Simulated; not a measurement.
# GaBO3 (R-3c): the host for defect calculations, part 3 of 3

Aim: the runs on the perfect crystal GaBO3 (R-3c) that a defect calculation needs first.

Plane-wave PAW DFT, PBEsol; relaxation of the host's cell and atoms (the session's first sound run).

So far. Step 3 (Dielectric tensors of the host): The principal values of the electronic dielectric tensor are 3.48, 3.90 and 3.90. The principal values of the static dielectric tensor are 10.39, 10.39 and 11.08.

## Step 7: Defect free supercell relaxed from displaced atoms

This step: plane-wave PAW DFT, PBEsol; relaxation of the defect-free supercell from random displacements, a test of the host's stability.

File pristine.rattled/input.yaml:

```yaml
crystal:
  lattice:
    - [4.584904614, 2.6470959131, 9.4498453324]
    - [-4.584904614, 2.6470959131, 9.4498453324]
    - [0.0, -5.2941918261, 9.4498453324]
  atoms:
    - { symbol: Ga, position: [0.25, 0.25, 0.25] }
    - { symbol: Ga, position: [0.0, 0.0, 0.0] }
    - { symbol: B, position: [0.125, 0.125, 0.125] }
    - { symbol: B, position: [0.375, 0.375, 0.375] }
    - { symbol: O, position: [0.474461536, 0.275538464, 0.125] }
    - { symbol: O, position: [0.125, 0.474461536, 0.275538464] }
    - { symbol: O, position: [0.275538464, 0.125, 0.474461536] }
    - { symbol: O, position: [0.375, 0.025538464, 0.224461536] }
    - { symbol: O, position: [0.224461536, 0.375, 0.025538464] }
    - { symbol: O, position: [0.025538464, 0.224461536, 0.375] }
    - { symbol: Ga, position: [0.25, 0.25, 0.75] }
    - { symbol: Ga, position: [0.0, 0.0, 0.5] }
    - { symbol: B, position: [0.125, 0.125, 0.625] }
    - { symbol: B, position: [0.375, 0.375, 0.875] }
    - { symbol: O, position: [0.474461536, 0.275538464, 0.625] }
    - { symbol: O, position: [0.125, 0.474461536, 0.775538464] }
    - { symbol: O, position: [0.275538464, 0.125, 0.974461536] }
    - { symbol: O, position: [0.375, 0.025538464, 0.724461536] }
    - { symbol: O, position: [0.224461536, 0.375, 0.525538464] }
    - { symbol: O, position: [0.025538464, 0.224461536, 0.875] }
    - { symbol: Ga, position: [0.25, 0.75, 0.25] }
    - { symbol: Ga, position: [0.0, 0.5, 0.0] }
    - { symbol: B, position: [0.125, 0.625, 0.125] }
    - { symbol: B, position: [0.375, 0.875, 0.375] }
    - { symbol: O, position: [0.474461536, 0.775538464, 0.125] }
    - { symbol: O, position: [0.125, 0.974461536, 0.275538464] }
    - { symbol: O, position: [0.275538464, 0.625, 0.474461536] }
    - { symbol: O, position: [0.375, 0.525538464, 0.224461536] }
    - { symbol: O, position: [0.224461536, 0.875, 0.025538464] }
    - { symbol: O, position: [0.025538464, 0.724461536, 0.375] }
    - { symbol: Ga, position: [0.25, 0.75, 0.75] }
    - { symbol: Ga, position: [0.0, 0.5, 0.5] }
    - { symbol: B, position: [0.125, 0.625, 0.625] }
    - { symbol: B, position: [0.375, 0.875, 0.875] }
    - { symbol: O, position: [0.474461536, 0.775538464, 0.625] }
    - { symbol: O, position: [0.125, 0.974461536, 0.775538464] }
    - { symbol: O, position: [0.275538464, 0.625, 0.974461536] }
    - { symbol: O, position: [0.375, 0.525538464, 0.724461536] }
    - { symbol: O, position: [0.224461536, 0.875, 0.525538464] }
    - { symbol: O, position: [0.025538464, 0.724461536, 0.875] }
    - { symbol: Ga, position: [0.75, 0.25, 0.25] }
    - { symbol: Ga, position: [0.5, 0.0, 0.0] }
    - { symbol: B, position: [0.625, 0.125, 0.125] }
    - { symbol: B, position: [0.875, 0.375, 0.375] }
    - { symbol: O, position: [0.974461536, 0.275538464, 0.125] }
    - { symbol: O, position: [0.625, 0.474461536, 0.275538464] }
    - { symbol: O, position: [0.775538464, 0.125, 0.474461536] }
    - { symbol: O, position: [0.875, 0.025538464, 0.224461536] }
    - { symbol: O, position: [0.724461536, 0.375, 0.025538464] }
    - { symbol: O, position: [0.525538464, 0.224461536, 0.375] }
    - { symbol: Ga, position: [0.75, 0.25, 0.75] }
    - { symbol: Ga, position: [0.5, 0.0, 0.5] }
    - { symbol: B, position: [0.625, 0.125, 0.625] }
    - { symbol: B, position: [0.875, 0.375, 0.875] }
    - { symbol: O, position: [0.974461536, 0.275538464, 0.625] }
    - { symbol: O, position: [0.625, 0.474461536, 0.775538464] }
    - { symbol: O, position: [0.775538464, 0.125, 0.974461536] }
    - { symbol: O, position: [0.875, 0.025538464, 0.724461536] }
    - { symbol: O, position: [0.724461536, 0.375, 0.525538464] }
    - { symbol: O, position: [0.525538464, 0.224461536, 0.875] }
    - { symbol: Ga, position: [0.75, 0.75, 0.25] }
    - { symbol: Ga, position: [0.5, 0.5, 0.0] }
    - { symbol: B, position: [0.625, 0.625, 0.125] }
    - { symbol: B, position: [0.875, 0.875, 0.375] }
    - { symbol: O, position: [0.974461536, 0.775538464, 0.125] }
    - { symbol: O, position: [0.625, 0.974461536, 0.275538464] }
    - { symbol: O, position: [0.775538464, 0.625, 0.474461536] }
    - { symbol: O, position: [0.875, 0.525538464, 0.224461536] }
    - { symbol: O, position: [0.724461536, 0.875, 0.025538464] }
    - { symbol: O, position: [0.525538464, 0.724461536, 0.375] }
    - { symbol: Ga, position: [0.75, 0.75, 0.75] }
    - { symbol: Ga, position: [0.5, 0.5, 0.5] }
    - { symbol: B, position: [0.625, 0.625, 0.625] }
    - { symbol: B, position: [0.875, 0.875, 0.875] }
    - { symbol: O, position: [0.974461536, 0.775538464, 0.625] }
    - { symbol: O, position: [0.625, 0.974461536, 0.775538464] }
    - { symbol: O, position: [0.775538464, 0.625, 0.974461536] }
    - { symbol: O, position: [0.875, 0.525538464, 0.724461536] }
    - { symbol: O, position: [0.724461536, 0.875, 0.525538464] }
    - { symbol: O, position: [0.525538464, 0.724461536, 0.875] }
basis:
  ecutwfc: 420
  xc_grid: 2
hamiltonian:
  xc: pbesol
kpoints:
  mp_grid: { grid: [1, 1, 1], shift: [0.25, 0.25, 0.25] }
scf:
  occupations: { method: fermi_dirac, width: 0.01 }
  max_iter: 80
output:
  forces: true
relax:
  f_tol: 0.01
  max_steps: 120
  random_displacement: { amplitude: 0.08, seed: 6916 }
checkpoint:
  write: "../pristine.rattled.run"
  compress: false
  write_wavefunctions: false
  write_every: 100000
```

The run is started by

```sh
$ dft run input.yaml --threads 4 --pin off --max-ram 14131MiB --backend cpu --events-out ev --progress --plain --runs-dir out
```

Numbers of over 12 decimals in the logs are rounded to 6 here.

What it wrote:

```text
[...]
Crystal: 80 atoms, lattice volume = 688.139 Å³
Basis set: ecut = 420 eV, 13447 PW (Γ), exchange–correlation on 150×150×150 points (8 copies of the dense FFT grid, shifted against one another)
Bands: 352, of which v1, the nominal top of the filled ones, is band 272 counted from 1 (271 counted from 0)
Symmetry: 1 space group operations
k-points: 1
[...]
SCF iter   1: F=—  HF=-89301.096211 eV  |F-HF|=—  |Δ(HF+E_count)|=         —  Δρ=1.47e-2  dr2=1.08e0  ethr=1.77e-3  ⟨swp⟩=6.0  Hψ=1257  notcnv=0  defer=62
[...]
SCF iter   7: F=-89300.784529 eV  HF=-89300.784529 eV  |F-HF|=6.70e-7  |Δ(HF+E_count)|=   7.64e-7  Δρ=1.39e-5  dr2=8.86e-7  ethr=4.60e-10  ⟨swp⟩=4.0  Hψ=1024  notcnv=0
SCF 1 converged in 7 iterations: F = -89300.784529 eV  dr2 = 8.86e-7
[...]
relax step   1: F+E_penalty+E_count = -89300.78452883 eV  Δ(F+E_penalty+E_count) = +0.000e0 eV  max|allowed force component| = 5.728e0 eV/Å  Δτ_max = 0.0000 Å  (7 SCF iters, dr2 threshold 2.50e-6 eV, accepted)
[...]
relax step   2: F+E_penalty+E_count = -89304.79673713 eV  Δ(F+E_penalty+E_count) = -4.012e0 eV  max|allowed force component| = 3.253e0 eV/Å  Δτ_max = 0.1248 Å  (6 SCF iters, dr2 threshold 1.00e-4 eV, accepted)
relax step   3: F+E_penalty+E_count = -89306.69166735 eV  Δ(F+E_penalty+E_count) = -1.895e0 eV  max|allowed force component| = 6.444e-2 eV/Å  Δτ_max = 0.0951 Å  (6 SCF iters, dr2 threshold 1.00e-4 eV, accepted)
relax step   4: F+E_penalty+E_count = -89306.69550347 eV  Δ(F+E_penalty+E_count) = -3.836e-3 eV  max|allowed force component| = 1.929e-3 eV/Å  Δτ_max = 0.0083 Å  (6 SCF iters, dr2 threshold 2.60e-7 eV, accepted)
[...]
SCF iter   2: F=-89306.695504 eV  HF=-89306.695504 eV  |F-HF|=5.79e-9  |Δ(HF+E_count)|=   1.21e-8  Δρ=2.45e-6  dr2=4.59e-8  ethr=1.84e-11  ⟨swp⟩=2.0  Hψ=1118  notcnv=0
SCF 5 converged in 2 iterations: F = -89306.695504 eV  dr2 = 4.59e-8
relax step   5: F+E_penalty+E_count = -89306.69550356 eV  Δ(F+E_penalty+E_count) = -8.679e-8 eV  max|allowed force component| = 1.929e-3 eV/Å  Δτ_max = 0.0000 Å  (2 SCF iters, accepted)
SCF converged after 2 iterations
Free energy (F): -89306.695504 eV
[...]
Internal energy: -89306.695504 eV  (E = F + TS)
E sigma→0 (E₀):  -89306.695504 eV
Fermi energy:    9.714014 eV
[...]
--- Forces (eV/Å), atoms counted from 1 ---
  atom   1  Ga    -0.00011431    -0.00065940    -0.00012880
  atom   2  Ga    -0.00024779     0.00106087    -0.00112475
  atom   3  B     -0.00011216    -0.00056751     0.00000693
  atom   4  B      0.00071659    -0.00148748    -0.00050933
  atom   5  O     -0.00128273    -0.00038237    -0.00078153
  atom   6  O      0.00079176    -0.00125362    -0.00086805
  atom   7  O     -0.00091374     0.00032559     0.00089208
  atom   8  O     -0.00103691     0.00053189    -0.00032795
  atom   9  O     -0.00019180     0.00000963     0.00025259
  atom  10  O     -0.00095415    -0.00032967     0.00091649
  atom  11  Ga     0.00095723     0.00038157     0.00005938
  atom  12  Ga     0.00031805     0.00063269     0.00116111
  atom  13  B     -0.00059451    -0.00050037    -0.00020942
  atom  14  B      0.00013915     0.00069844     0.00000149
  atom  15  O     -0.00083191    -0.00066437     0.00009387
  atom  16  O      0.00030661    -0.00019776    -0.00076431
  atom  17  O      0.00069927     0.00012469    -0.00034628
  atom  18  O      0.00038765    -0.00005745    -0.00019353
  atom  19  O      0.00059980    -0.00090346     0.00006569
  atom  20  O      0.00123614     0.00018767    -0.00023435
  atom  21  Ga    -0.00069521    -0.00070070    -0.00018854
  atom  22  Ga     0.00022156     0.00047505     0.00170241
  atom  23  B      0.00015944     0.00106996    -0.00045891
  atom  24  B      0.00029107    -0.00001812    -0.00013012
  atom  25  O     -0.00036796    -0.00031947    -0.00078125
  atom  26  O      0.00027646    -0.00015803     0.00064768
  atom  27  O      0.00103458     0.00002151     0.00038437
  atom  28  O     -0.00053495     0.00022588    -0.00035596
  atom  29  O     -0.00020619    -0.00176004     0.00038419
  atom  30  O      0.00045630     0.00025503    -0.00010963
  atom  31  Ga     0.00072172     0.00033066    -0.00011112
  atom  32  Ga    -0.00007167     0.00022996     0.00070195
  atom  33  B      0.00072274    -0.00076580    -0.00028523
  atom  34  B     -0.00069004     0.00030441     0.00039535
  atom  35  O     -0.00005878     0.00020536     0.00043005
  atom  36  O     -0.00023691    -0.00054879    -0.00001326
  atom  37  O      0.00007607     0.00183704    -0.00028651
  atom  38  O     -0.00040968    -0.00008509     0.00012633
  atom  39  O      0.00012152     0.00073931    -0.00024172
  atom  40  O     -0.00027581     0.00082231    -0.00019835
[...]
atom  69  O     -0.00023388    -0.00049884    -0.00043072
  atom  70  O     -0.00021229    -0.00027368    -0.00028759
  atom  71  Ga     0.00024397    -0.00051524     0.00062853
  atom  72  Ga    -0.00079530     0.00083422     0.00098489
  atom  73  B     -0.00013729    -0.00100548     0.00007445
  atom  74  B      0.00058111     0.00044346     0.00051072
  atom  75  O     -0.00107473    -0.00024815     0.00051865
  atom  76  O      0.00009727    -0.00009697    -0.00015338
  atom  77  O      0.00062574     0.00085800    -0.00018048
  atom  78  O      0.00049076     0.00008420    -0.00105611
  atom  79  O      0.00016843    -0.00167254     0.00036300
  atom  80  O      0.00020878     0.00020703    -0.00051876
  max |Σ_I F_I| component: 1.89e-4 eV/Å
--- Relaxed structure (5 steps of the walk, 5 accepted, 0 SCFs on fresh bases) ---
  F+E_penalty+E_count = -89306.69550356 eV   max|allowed force component| = 1.929e-3 eV/Å
  atoms:
    - { symbol: Ga, position: [0.250050, 0.249830, 0.250552] }
    - { symbol: Ga, position: [4.921030748997803e-5, -0.000159, 0.000566] }
    - { symbol: B, position: [0.125036, 0.124828, 0.125567] }
    - { symbol: B, position: [0.375041, 0.374853, 0.375545] }
    - { symbol: O, position: [0.474433, 0.275454, 0.125560] }
    - { symbol: O, position: [0.125045, 0.474215, 0.276193] }
    - { symbol: O, position: [0.275667, 0.124818, 0.474927] }
    - { symbol: O, position: [0.375053, 0.025428, 0.224961] }
    - { symbol: O, position: [0.224414, 0.374813, 0.026204] }
    - { symbol: O, position: [0.025675, 0.224177, 0.375560] }
    - { symbol: Ga, position: [0.250025, 0.249849, 0.750560] }
    - { symbol: Ga, position: [3.6656350896169254e-5, -0.000188, 0.500577] }
    - { symbol: B, position: [0.125042, 0.124835, 0.625554] }
    - { symbol: B, position: [0.375041, 0.374812, 0.875582] }
    - { symbol: O, position: [0.474415, 0.275449, 0.625564] }
    - { symbol: O, position: [0.125047, 0.474214, 0.776190] }
    - { symbol: O, position: [0.275658, 0.124844, 0.974941] }
    - { symbol: O, position: [0.375045, 0.025472, 0.724918] }
    - { symbol: O, position: [0.224412, 0.374857, 0.526168] }
    - { symbol: O, position: [0.025663, 0.224230, 0.875556] }
    - { symbol: Ga, position: [0.250055, 0.749835, 0.250547] }
    - { symbol: Ga, position: [2.0608798338539458e-5, 0.499810, 0.000583] }
    - { symbol: B, position: [0.125034, 0.624842, 0.125578] }
    - { symbol: B, position: [0.375042, 0.874808, 0.375590] }
    - { symbol: O, position: [0.474421, 0.775444, 0.125573] }
    - { symbol: O, position: [0.125041, 0.974198, 0.276186] }
    - { symbol: O, position: [0.275663, 0.624838, 0.474936] }
    - { symbol: O, position: [0.375061, 0.525467, 0.224918] }
    - { symbol: O, position: [0.224429, 0.874846, 0.026161] }
    - { symbol: O, position: [0.025672, 0.724212, 0.375560] }
    - { symbol: Ga, position: [0.250023, 0.749824, 0.750590] }
    - { symbol: Ga, position: [3.489076701512772e-5, 0.499836, 0.500563] }
    - { symbol: B, position: [0.125043, 0.624838, 0.625560] }
    - { symbol: B, position: [0.375050, 0.874841, 0.875539] }
    - { symbol: O, position: [0.474408, 0.775455, 0.625566] }
    - { symbol: O, position: [0.125049, 0.974215, 0.776183] }
    - { symbol: O, position: [0.275662, 0.624824, 0.974956] }
    - { symbol: O, position: [0.375048, 0.525435, 0.724955] }
    - { symbol: O, position: [0.224412, 0.874807, 0.526214] }
    - { symbol: O, position: [0.025660, 0.724180, 0.875600] }
    - { symbol: Ga, position: [0.750019, 0.249816, 0.250594] }
    - { symbol: Ga, position: [0.500041, -0.000190, 0.000583] }
    - { symbol: B, position: [0.625055, 0.124831, 0.125556] }
    - { symbol: B, position: [0.875044, 0.374799, 0.375577] }
    - { symbol: O, position: [0.974398, 0.275443, 0.125582] }
    - { symbol: O, position: [0.625039, 0.474190, 0.276200] }
    - { symbol: O, position: [0.775664, 0.124807, 0.474962] }
    - { symbol: O, position: [0.875060, 0.025467, 0.224927] }
    - { symbol: O, position: [0.724417, 0.374835, 0.026189] }
    - { symbol: O, position: [0.525654, 0.224210, 0.375564] }
    - { symbol: Ga, position: [0.750040, 0.249820, 0.750572] }
    - { symbol: Ga, position: [0.500030, -0.000160, 0.500550] }
    - { symbol: B, position: [0.625031, 0.124822, 0.625582] }
    - { symbol: B, position: [0.875040, 0.374853, 0.875564] }
    - { symbol: O, position: [0.974416, 0.275468, 0.625548] }
    - { symbol: O, position: [0.625046, 0.474206, 0.776180] }
    - { symbol: O, position: [0.775683, 0.124834, 0.974933] }
    - { symbol: O, position: [0.875057, 0.025434, 0.724959] }
    - { symbol: O, position: [0.724420, 0.374799, 0.526201] }
    - { symbol: O, position: [0.525670, 0.224185, 0.875585] }
    - { symbol: Ga, position: [0.750043, 0.749818, 0.250573] }
    - { symbol: Ga, position: [0.500062, 0.499831, 0.000539] }
    - { symbol: B, position: [0.625037, 0.624808, 0.125570] }
    - { symbol: B, position: [0.875055, 0.874839, 0.375554] }
    - { symbol: O, position: [0.974415, 0.775474, 0.125569] }
    - { symbol: O, position: [0.625055, 0.974200, 0.276180] }
    - { symbol: O, position: [0.775664, 0.624835, 0.474941] }
    - { symbol: O, position: [0.875053, 0.525435, 0.224955] }
    - { symbol: O, position: [0.724415, 0.874822, 0.026206] }
    - { symbol: O, position: [0.525671, 0.724183, 0.375585] }
    - { symbol: Ga, position: [0.750036, 0.749846, 0.750546] }
    - { symbol: Ga, position: [0.500036, 0.499810, 0.500582] }
    - { symbol: B, position: [0.625037, 0.624836, 0.625557] }
    - { symbol: B, position: [0.875040, 0.874813, 0.875586] }
    - { symbol: O, position: [0.974414, 0.775454, 0.625564] }
    - { symbol: O, position: [0.625035, 0.974199, 0.776206] }
    - { symbol: O, position: [0.775657, 0.624824, 0.974946] }
    - { symbol: O, position: [0.875042, 0.525477, 0.724937] }
    - { symbol: O, position: [0.724418, 0.874851, 0.526163] }
    - { symbol: O, position: [0.525673, 0.724216, 0.875550] }
```

The job ended after 59 s (4 threads of Arm Neoverse V1, shared host; peak memory 1.6 GiB; 3.7 min of CPU time).

Step by step:

| step | energy less that of the first step (eV) | largest force component (eV/Å) |
| --- | --- | --- |
| 1 | 0.0000 | 5.7279 |
| 2 | -4.0122 | 3.2528 |
| 3 | -5.9071 | 0.0644 |
| 4 | -5.9110 | 0.0019 |
| 5 | -5.9110 | 0.0019 |

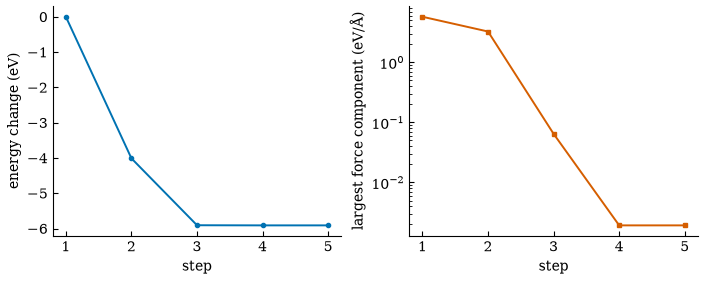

Energy and largest force along the relaxation.

The relaxation ends 74 meV an atom lower than the displaced start, with a largest force component of 0.0019 eV/Å.

## Step 8: Outcome

* primitive cell vectors, lengths: 5.416, 5.416, 5.416 Å
* electronic dielectric constant: principal values (3.48, 3.90, 3.90)
* static dielectric constant: principal values (10.39, 10.39, 11.08)
* gap on the k-mesh of the response run (PBEsol): 4.16 eV
* supercell relaxed in its symmetry less the displaced and relaxed one: 0.000 eV
* energy an atom at one point at (¼, ¼, ¼) less that on the dense mesh: 0.011 eV

What this shows: Step 7: The energy fell by 5.911 eV from the randomly displaced start; the atoms end within 0.005 Å of the sites as typed, once the mean shift is taken out. The displaced cell ends within 0.01 eV of the symmetric one relaxed in its symmetry, so no lower structure shows in this supercell. The k-mesh can miss the band edges, so this gap is an upper bound at this level. All at zero temperature.

[Logs are printed without paths, hosts, clocks, repeated set-up lines and the standing remarks that a program may print on its own settings, such as how far it seeks lower states.]

[Hosts, paths, dates, database ids (printed as entryN), source tags and the programs' standing remarks are cut or masked in the printed files.]

[Runs of the host that timed out are not shown.]

[For some hosts the program warned that the k-mesh of the response run may be too coarse for force constants and the static dielectric constant; such warnings are not always shown.]
